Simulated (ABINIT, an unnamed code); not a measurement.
**CsAsF6 (R-3): changed settings of a GW run in ABINIT**

A base run on CsAsF6 (R-3), then changed inputs.

Main program and level: ABINIT 10.8.3; PBEsol and many-body steps on it, plane waves.

### Step 1. Set-up

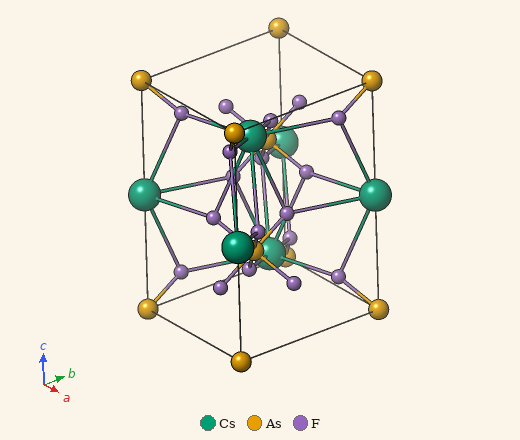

The starting structure, seen slightly off an axis (caesium teal, arsenic orange, fluorine purple). This picture shows the conventional cell, with its axes. Bonds to atoms that aren't drawn are left out. Some periodic images of atoms are drawn too.

The cell and positions are those that the Materials Project relaxed with its own functionals (PBE, PBE+U or r2SCAN), kept fixed. Spin-orbit coupling is left out unless a step names it.

### Step 2. Screening, 2×2×2 mesh, 201 bands, screening to 141.5 eV

This step: ABINIT 10.8.3; RPA screening on PBEsol, plane waves, norm-conserving pseudopotentials.

The RPA dielectric matrix is built and inverted for each q.

Input file run.abi:

```
acell 3*1.0 Angstrom
rprim 
  3.855859826403 2.226181708716 2.622049894613
  -3.855859826403 2.226181708716 2.622049894613
  -0.000000000000 -4.452363417478 2.622049894574
ntypat 3
znucl 55 33 9
natom 8
typat 1 2 3 3 3 3 3 3
xred 
  0.500000000000 0.500000000000 0.500000000000
  -0.000000000000 -0.000000000000 -0.000000000000
  0.189597360000 0.275478300000 0.922344570000
  0.275478300000 0.922344570000 0.189597360000
  0.077655430000 0.810402640000 0.724521700000
  0.724521700000 0.077655430000 0.810402640000
  0.810402640000 0.724521700000 0.077655430000
  0.922344570000 0.189597360000 0.275478300000
pp_dirpath "pseudos"
pseudos "Cs.upf, As.upf, F.upf"
ecut 44
ngkpt 2 2 2
nshiftk 1
shiftk 0 0 0
kptopt 1
chksymbreak 0
istwfk *1
occopt 1
irdwfk 1
optdriver 3
nband 201
ecuteps 5.2
inclvkb 2
awtr 1
symchi 1
indata_prefix "in"
outdata_prefix "out"
tmpdata_prefix "tmp"
```

Launch:

```console
$ OMP_NUM_THREADS=1 mpirun -n 8 abinit run.abi > log
```

Output:

```text
.Version 10.8.3 of ABINIT. v10.8.2 released Aug 2026.

 Symmetries : space group R-3 (#148); Bravais hR (rhombohedral)
[... echo of the input left out ...]
== DATASET  1 ==================================================================
-   mpi_nproc: 8, omp_nthreads: 1 (-1 if OMP is not activated)

--- !DatasetInfo
iteration_state: {dtset: 1, }
dimensions: {natom: 8, nkpt: 4, mband: 201, nsppol: 1, nspinor: 1, nspden: 1, mpw: 12752, }
cutoff_energies: {ecut:  44.0, pawecutdg:  -1.0, }
electrons: {nelect:   7.40000000E+01, charge:   0.00000000E+00, occopt:   1.00000000E+00, tsmear:   1.00000000E-02, }

 SCREENING: Calculation of the susceptibility and dielectric matrices

 Based on a program developped by R.W. Godby, V. Olevano, G. Onida, and L. Reining.
 Incorporated in ABINIT by V. Olevano, G.-M. Rignanese, and M. Torrent.
.Using double precision arithmetic ; gwpc =  8

[... cell and pseudopotentials left out ...]
--------------------------------------------------------------------------------

 ==== K-mesh for the wavefunctions ====
 Number of points in the irreducible wedge :     4
[... list of points left out ...]
 Together with  6 symmetry operations and time-reversal symmetry
 yields     8 points in the full Brillouin Zone.

 ==== Q-mesh for the screening function ====
 Number of points in the irreducible wedge :     4
[... list of points left out ...]
 Together with  6 symmetry operations and time-reversal symmetry
 yields     8 points in the full Brillouin Zone.

 setmesh: FFT mesh size selected  =    40x   40x   40
          total number of points  =        64000

 vcoul_init : cutoff-mode = AUXILIARY_FUNCTION
 q-points for optical limit:   1
     1)      0.000010    0.000020    0.000030

- screening: taking advantage of time-reversal symmetry
- Maximum band index for partially occupied states nbvw = 37
- Remaining bands to be divided among processors   nbcw = 164
- Number of bands treated by each node ~20

 Number of electrons calculated from density =   74.0000; Expected =   74.0000
 average of density, n =  0.081201
 r_s =    1.4326
 omega_plasma =   27.4876 [eV]

 calculating chi0 at frequencies [eV] :
  1    0.000000E+00    0.000000E+00
  2    0.000000E+00    2.748756E+01

--------------------------------------------------------------------------------
  q-point number  1        q = ( 0.000000, 0.000000, 0.000000) [r.l.u.]
--------------------------------------------------------------------------------
[... chi0 elements left out ...]
 For q-point:  0.000010 0.000020 0.000030
  dielectric constant =   2.0199
  dielectric constant without local fields =   2.2944

  Average fulfillment of the sum rule on Im[epsilon] for q-point    1 :     46.47  [%]
[... wings left out ...]
  q-point number  2        q = ( 0.500000, 0.000000, 0.000000) [r.l.u.]
--------------------------------------------------------------------------------
[... chi0 elements left out ...]
  Average fulfillment of the sum rule on Im[epsilon] for q-point    2 :     50.87  [%]

 [... 2 further q-points ...]
```

Wall time 73 s (8 MPI ranks of Arm Neoverse V2, shared host); peak memory 4.3 GiB.

This step gave:

```yaml
eps_infinity_with_local_fields_on_this_mesh_along_the_program_s_q_direction: 2.020
the_same_without_local_fields: 2.294
plasma_frequency: 27.49 eV
plane_waves_in_the_screening_matrix: 497
```

Local fields lower ε∞ by 12 %. On a Γ-centred mesh this coarse the value itself is usually too large, while a short band sum pulls it down.

### Step 3. Base

The self-energy is evaluated for the states that the input lists, and the levels follow from it, in one-shot runs by the linearised quasiparticle equation.

This step: G0W0 on PBEsol, plane waves, norm-conserving pseudopotentials.

Edit run.abi of step 2 so:

```diff
@@ -29,8 +29,15 @@
 irdwfk 1
-optdriver 3
+optdriver 4
 nband 201
+gwcalctyp 0
+ecutsigx 44
+symsigma 1
+nkptgw 1
+kptgw 
+  0.0000000000 0.0000000000 0.0000000000
+bdgw 
+  35 39
 ecuteps 5.2
-inclvkb 2
-awtr 1
-symchi 1
+irdscr 1
+ppmodel 1
 indata_prefix "in"
```

Output:

```text
.Version 10.8.3 of ABINIT. v10.8.2 released Aug 2026.

 Symmetries : space group R-3 (#148); Bravais hR (rhombohedral)
[... echo of the input left out ...]
== DATASET  1 ==================================================================
-   mpi_nproc: 8, omp_nthreads: 1 (-1 if OMP is not activated)

--- !DatasetInfo
iteration_state: {dtset: 1, }
dimensions: {natom: 8, nkpt: 4, mband: 201, nsppol: 1, nspinor: 1, nspden: 1, mpw: 12752, }
cutoff_energies: {ecut:  44.0, pawecutdg:  -1.0, }
electrons: {nelect:   7.40000000E+01, charge:   0.00000000E+00, occopt:   1.00000000E+00, tsmear:   1.00000000E-02, }

 SIGMA: Calculation of the GW corrections

 Based on a program developped by R.W. Godby, V. Olevano, G. Onida, and L. Reining.
 Incorporated in ABINIT by V. Olevano, G.-M. Rignanese, and M. Torrent.
.Using double precision arithmetic ; gwpc =  8

[... cell and pseudopotentials left out ...]
--------------------------------------------------------------------------------

 ==== K-mesh for the wavefunctions ====
 Number of points in the irreducible wedge :     4
[... list of points left out ...]
 Together with  6 symmetry operations and time-reversal symmetry
 yields     8 points in the full Brillouin Zone.

 ==== Q-mesh for screening function ====
 Number of points in the irreducible wedge :     4
[... list of points left out ...]
 Together with  6 symmetry operations and time-reversal symmetry
 yields     8 points in the full Brillouin Zone.

 vcoul_init : cutoff-mode = AUXILIARY_FUNCTION
 q-points for optical limit:   1
     1)      0.000010    0.000020    0.000030
 setmesh: FFT mesh size selected  =    60x   60x   60
          total number of points  =       216000

 Number of electrons calculated from density =   74.0000; Expected =   74.0000
 average of density, n =  0.081201
 r_s =    1.4326
 omega_plasma =   27.4876 [eV]

 === KS Band Gaps ===
  >>>> For spin  1
   Minimum direct gap =   5.6780 [eV], located at k-point      :   0.0000  0.0000  0.0000
   Fundamental gap    =   5.6780 [eV], Top of valence bands at :   0.0000  0.0000  0.0000
                                       Bottom of conduction at :   0.0000  0.0000  0.0000
 SIGMA fundamental parameters:
 PLASMON POLE MODEL  1
 number of plane-waves for SigmaX                12717
 number of plane-waves for SigmaC and W            497
 number of plane-waves for wavefunctions         12717
 number of bands                                   201
 number of independent spin polarizations            1
 number of spinorial components                      1
 number of k-points in IBZ                           4
 number of q-points in IBZ                           4
 number of symmetry operations                       6
 number of k-points in BZ                            8
 number of q-points in BZ                            8
 number of frequencies for dSigma/dE                 9
 frequency step for dSigma/dE [eV]                0.25
 number of omega for Sigma on real axis              0
 max omega for Sigma on real axis  [eV]           0.00
 zcut for avoiding poles [eV]                     0.10

 EPSILON^-1 parameters (SCR file):
 dimension of the eps^-1 matrix on file            497
 dimension of the eps^-1 matrix used               497
 number of plane-waves for wavefunctions         12717
 number of bands                                   201
 number of q-points in IBZ                           4
 number of frequencies                               2
 number of real frequencies                          1
 number of imag frequencies                          1

 matrix elements of self-energy operator (all in [eV])

 Perturbative Calculation

--- !SelfEnergy_ee
iteration_state: {dtset: 1, }
kpoint     : [   0.000,    0.000,    0.000, ]
spin       : 1
KS_gap     :    5.678
QP_gap     :   10.351
Delta_QP_KS:    4.673
data: !SigmaeeData |
     Band     E0 <VxcDFT>   SigX SigC(E0)      Z dSigC/dE  Sig(E)    E-E0       E
       35  -1.889 -22.522 -30.392   5.242   0.814  -0.228 -24.661  -2.139  -4.028
       36  -1.889 -22.522 -30.392   5.242   0.814  -0.228 -24.661  -2.139  -4.028
       37  -1.636 -22.969 -30.875   5.312   0.814  -0.229 -25.080  -2.111  -3.746
       38   4.042 -18.327 -13.375  -1.988   0.864  -0.157 -15.765   2.562   6.604
       39   8.175 -11.625  -6.779  -2.628   0.885  -0.129  -9.661   1.964  10.139

== END DATASET(S) ==============================================================
================================================================================

 -outvars: echo values of variables after computation  --------
           etotal      0.0000000000E+00
            nband         201
             nkpt           4
          spgroup         148
 [... the other variables as echoed above ...]

 Calculation completed.
```

The job ended after 9.1 s (8 MPI ranks; peak memory 1.8 GiB).

This step gave:

```yaml
g0w0_gap_on_the_points_computed: 10.35 eV
starting_gap_on_the_mesh: 5.678 eV
k_of_the_valence_top: 0, 0, 0
k_of_the_conduction_bottom: 0, 0, 0
z_at_the_valence_top: 0.814
z_at_the_conduction_bottom: 0.864
least_direct_g0w0_gap_on_the_computed_points: 10.35 eV
```

The gap on the mesh goes from 5.68 eV to 10.35 eV, a correction of +4.67 eV.

### Step 4. Exchange cutoff

Edit run.abi of step 3 so:

```diff
@@ -32,3 +32,3 @@
 gwcalctyp 0
-ecutsigx 44
+ecutsigx 88
 symsigma 1
```

Output:

```text
.Version 10.8.3 of ABINIT. v10.8.2 released Aug 2026.

 Symmetries : space group R-3 (#148); Bravais hR (rhombohedral)
[... echo of the input left out ...]
== DATASET  1 ==================================================================
-   mpi_nproc: 8, omp_nthreads: 1 (-1 if OMP is not activated)

--- !DatasetInfo
iteration_state: {dtset: 1, }
dimensions: {natom: 8, nkpt: 4, mband: 201, nsppol: 1, nspinor: 1, nspden: 1, mpw: 12752, }
cutoff_energies: {ecut:  44.0, pawecutdg:  -1.0, }
electrons: {nelect:   7.40000000E+01, charge:   0.00000000E+00, occopt:   1.00000000E+00, tsmear:   1.00000000E-02, }

 SIGMA: Calculation of the GW corrections

 Based on a program developped by R.W. Godby, V. Olevano, G. Onida, and L. Reining.
 Incorporated in ABINIT by V. Olevano, G.-M. Rignanese, and M. Torrent.
.Using double precision arithmetic ; gwpc =  8

[... cell and pseudopotentials left out ...]
--------------------------------------------------------------------------------

 ==== K-mesh for the wavefunctions ====
 Number of points in the irreducible wedge :     4
[... list of points left out ...]
 Together with  6 symmetry operations and time-reversal symmetry
 yields     8 points in the full Brillouin Zone.

 ==== Q-mesh for screening function ====
 Number of points in the irreducible wedge :     4
[... list of points left out ...]
 Together with  6 symmetry operations and time-reversal symmetry
 yields     8 points in the full Brillouin Zone.

 vcoul_init : cutoff-mode = AUXILIARY_FUNCTION
 q-points for optical limit:   1
     1)      0.000010    0.000020    0.000030
 setmesh: FFT mesh size selected  =    72x   72x   72
          total number of points  =       373248

 Number of electrons calculated from density =   74.0000; Expected =   74.0000
[...]
number of q-points in IBZ                           4
 number of symmetry operations                       6
 number of k-points in BZ                            8
 number of q-points in BZ                            8
 number of frequencies for dSigma/dE                 9
 frequency step for dSigma/dE [eV]                0.25
 number of omega for Sigma on real axis              0
 max omega for Sigma on real axis  [eV]           0.00
 zcut for avoiding poles [eV]                     0.10

 EPSILON^-1 parameters (SCR file):
 dimension of the eps^-1 matrix on file            497
 dimension of the eps^-1 matrix used               497
 number of plane-waves for wavefunctions         12717
 number of bands                                   201
 number of q-points in IBZ                           4
 number of frequencies                               2
 number of real frequencies                          1
 number of imag frequencies                          1

 matrix elements of self-energy operator (all in [eV])

 Perturbative Calculation

--- !SelfEnergy_ee
iteration_state: {dtset: 1, }
kpoint     : [   0.000,    0.000,    0.000, ]
spin       : 1
KS_gap     :    5.678
QP_gap     :   10.344
Delta_QP_KS:    4.666
data: !SigmaeeData |
     Band     E0 <VxcDFT>   SigX SigC(E0)      Z dSigC/dE  Sig(E)    E-E0       E
       35  -1.889 -22.522 -30.394   5.242   0.814  -0.228 -24.663  -2.141  -4.030
       36  -1.889 -22.522 -30.394   5.242   0.814  -0.228 -24.663  -2.141  -4.030
       37  -1.636 -22.969 -30.877   5.312   0.814  -0.229 -25.082  -2.113  -3.748
       38   4.042 -18.327 -13.384  -1.988   0.864  -0.157 -15.773   2.554   6.596
       39   8.175 -11.625  -6.783  -2.628   0.885  -0.129  -9.665   1.961  10.136

== END DATASET(S) ==============================================================
================================================================================

 -outvars: echo values of variables after computation  --------
           etotal      0.0000000000E+00
            nband         201
             nkpt           4
          spgroup         148
 [... the other variables as echoed above ...]

 Calculation completed.
```

Elapsed: 10 s, on 8 MPI ranks; peak memory 2.2 GiB.

Numbers from this step:

```yaml
g0w0_gap_on_the_points_computed: 10.34 eV
starting_gap_on_the_mesh: 5.678 eV
k_of_the_valence_top: 0, 0, 0
k_of_the_conduction_bottom: 0, 0, 0
z_at_the_valence_top: 0.814
z_at_the_conduction_bottom: 0.864
least_direct_g0w0_gap_on_the_computed_points: 10.34 eV
```

### Step 5. Contour deformation on a plasmon-pole file

Edit run.abi of step 4 so:

```diff
@@ -31,4 +31,4 @@
 nband 201
-gwcalctyp 0
-ecutsigx 88
+gwcalctyp 2
+ecutsigx 44
 symsigma 1
@@ -41,3 +41,2 @@
 irdscr 1
-ppmodel 1
 indata_prefix "in"
```

Output:

```text
.Version 10.8.3 of ABINIT. v10.8.2 released Aug 2026.

 Symmetries : space group R-3 (#148); Bravais hR (rhombohedral)
================================================================================
 Values of the parameters that define the memory need of the present run
     intxc =       0    ionmov =       0      iscf =       7    lmnmax =       8
     lnmax =       8     mgfft =      60  mpssoang =       4    mqgrid =    3001
     natom =       8  nloc_mem =       1    nspden =       1   nspinor =       1
    nsppol =       1      nsym =       6    n1xccc =    2501    ntypat =       3
    occopt =       1   xclevel =       2
-    mband =         201        mffmem =           1         mkmem =           1
       mpw =       12752          nfft =      216000          nkpt =           4
================================================================================
  Rough estimation (10% accuracy) of disk space for files :
================================================================================

--------------------------------------------------------------------------------
------------- Echo of variables that govern the present computation ------------
--------------------------------------------------------------------------------
 -outvars: echo values of preprocessed input variables --------
            acell      1.8897261259E+00  1.8897261259E+00  1.8897261259E+00 Bohr

             bdgw          35      39
      chksymbreak           0
             ecut      4.40000000E+01 Hartree
          ecuteps      5.20000000E+00 Hartree
         ecutsigx      4.40000000E+01 Hartree
          ecutwfn      4.40000000E+01 Hartree
-          fftalg         312
        gwcalctyp           2
           irdscr           1
           irdwfk           1

[...]
setmesh: FFT mesh size selected  =    60x   60x   60
          total number of points  =       216000

 Number of electrons calculated from density =   74.0000; Expected =   74.0000
 average of density, n =  0.081201
 r_s =    1.4326
 omega_plasma =   27.4876 [eV]

 === KS Band Gaps ===
  >>>> For spin  1
   Minimum direct gap =   5.6780 [eV], located at k-point      :   0.0000  0.0000  0.0000
   Fundamental gap    =   5.6780 [eV], Top of valence bands at :   0.0000  0.0000  0.0000
                                       Bottom of conduction at :   0.0000  0.0000  0.0000
 SIGMA fundamental parameters:
 CONTOUR DEFORMATION
 number of plane-waves for SigmaX                12717
 number of plane-waves for SigmaC and W            497
 number of plane-waves for wavefunctions         12717
 number of bands                                   201
 number of independent spin polarizations            1
 number of spinorial components                      1
 number of k-points in IBZ                           4
 number of q-points in IBZ                           4
 number of symmetry operations                       6
 number of k-points in BZ                            8
 number of q-points in BZ                            8
 number of frequencies for dSigma/dE                 9
 frequency step for dSigma/dE [eV]                0.25
 number of omega for Sigma on real axis              0
 max omega for Sigma on real axis  [eV]           0.00
 zcut for avoiding poles [eV]                     0.10

 EPSILON^-1 parameters (SCR file):
 dimension of the eps^-1 matrix on file            497
 dimension of the eps^-1 matrix used               497
 number of plane-waves for wavefunctions         12717
 number of bands                                   201
 number of q-points in IBZ                           4
 number of frequencies                               2
 number of real frequencies                          1
 number of imag frequencies                          1

 matrix elements of self-energy operator (all in [eV])

 Perturbative Calculation

--- !ERROR
message: |
    Fatal error

--- !ERROR
message: |
    Fatal error

--- from the log ---
Fatal error
```

Wall time 3.8 s (8 MPI ranks); peak memory 1.2 GiB.

The run stopped with an error after 3.8 s.

The fault put into this input: contour deformation on a plasmon-pole file.

### Step 6. The runs together

Times are wall times on 8 MPI ranks of Arm Neoverse V2, shared host, good to a factor of about two. A run's time includes the screening step that it read.

| run | mesh | bands | screening cutoff (eV) | DFT gap (eV) | gap on the mesh (eV) | direct (eV) | ε∞ used | time |
| --- | --- | --- | --- | --- | --- | --- | --- | --- |
| base | 2×2×2 | 201 | 141.5 | 5.678 | 10.350 | 10.350 | 2.02 | 82 s |
| exchange cutoff | 2×2×2 | 201 | 141.5 | 5.678 | 10.344 | 10.344 | 2.02 | 83 s |

### Step 7. Results

```
base            : 10.350 eV
exchange cutoff : 10.344 eV
known limits    : not at the basis limit; no spin-orbit coupling; coarse k mesh
```

Exchange cutoff: −0.006 eV against base (keys changed: ecutsigx). Bands and cutoff are finite, so the gap is not at the basis limit. The miss can reach some tenths of an eV and take either sign; the mesh is an error of its own. In the G0W0 runs levels were corrected at 1 k point alone, so a gap called «on the mesh» is the least over those, and an edge elsewhere would be missed. The 2×2×2 mesh is coarse for this cell, which bears on the long-range parts of exchange and screening. The many-body steps are scalar-relativistic: spin-orbit coupling is not in them.

[Paths, hosts, dates, memory and timing lines, banners, echoed tables and standing remarks are left out of the program output.]

[Logs are printed without paths, hosts, clocks, repeated set-up lines and the standing remarks that a program may print on its own settings, such as how far it seeks lower states.]

[Runs of the session that timed out or met a known fault of the program may be left out.]

[Hosts, paths, dates, database ids (printed as entryN), source tags and the programs' standing remarks are cut or masked in the printed files.]

[G0W0 gaps are taken among the corrected bands and points alone; a level outside them can change the order at an edge.]

[Where the unnamed code stands beside ABINIT at settings called matched, ABINIT's density can come from a denser mesh and the files from another edition; pairs whose starting gaps differed by over 0.03 eV were left out, so agreement reads better than it is.]
